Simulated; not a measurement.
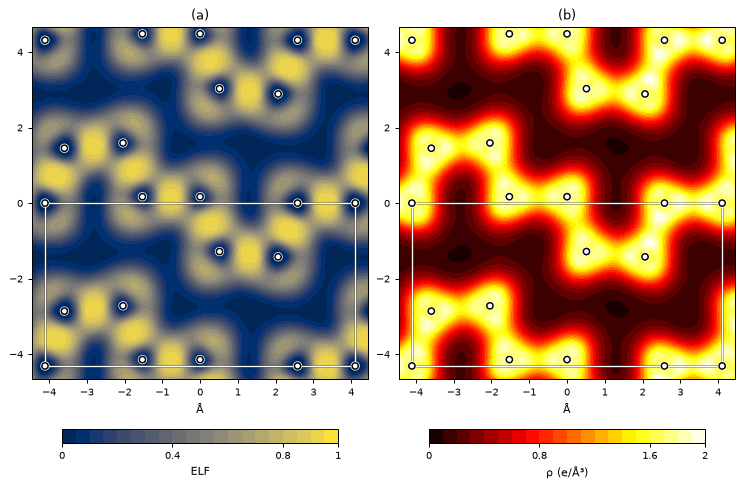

The picture shows: C. (a) ELF; (b) valence pseudo-density on the (101) plane of the conventional cell. Circles mark the nuclei in the plane (C).

Space group P2₁; a point of a scan over the structure, not its minimum; not relaxed (largest force 0.8 eV/Å); PAW files of the earlier set (soft_1).

Theory: DFT LDA, scalar-relativistic, plane waves, PAW.

The density is the valence pseudo-density of a PAW calculation; it isn't the true density close to the nuclei.

```cif
data_structure
_symmetry_space_group_name_H-M 'P 1'
_symmetry_Int_Tables_number 1
_cell_length_a 2.4896
_cell_length_b 8.2143
_cell_length_c 2.4896
_cell_angle_alpha 90.000
_cell_angle_beta 120.000
_cell_angle_gamma 90.000
_cell_volume 44.09
loop_
_atom_site_label
_atom_site_type_symbol
_atom_site_fract_x
_atom_site_fract_y
_atom_site_fract_z
_atom_site_occupancy
C1 C 0.01322 0.09294 0.05240 1
C2 C 0.98678 0.59294 0.94760 1
C3 C 0.98678 0.40706 0.94760 1
C4 C 0.01322 0.90706 0.05240 1
C5 C 0.34429 0.15554 0.71008 1
C6 C 0.65571 0.65554 0.28992 1
C7 C 0.32238 0.34446 0.62325 1
C8 C 0.67762 0.84446 0.37675 1
```

**Read the bonding off the picture.**

Atoms in the plane: C.
C–C (1.53 Å): the density is about 1.7 e/Å³ at the midpoint; the ELF peaks at about 0.95 between the atoms (a shared electron pair).
C–C (1.56 Å): the density is about 1.5 e/Å³ at the midpoint; the ELF peaks at about 0.95 between the atoms; a covalent bond.
Between the atoms the lowest density in this plane is 0.08 e/Å³.

**Does the calculation make it a metal, or give it a gap?**

It is gapped, with a Kohn–Sham gap of 4.6 eV on the k-point mesh (the band edges may lie off the mesh, which would make the gap smaller).

Cost: the LDA single point behind this (8 atoms in its input) took 44 s of wall time on 2 threads of Arm Neoverse N1, with a peak memory of 0.54 GiB. Command: `dft run input.yaml --threads 2 --pin off --max-ram 4096MiB --backend cpu --events-out ev --progress --plain --runs-dir out`. The host was shared, and the program was a development build.
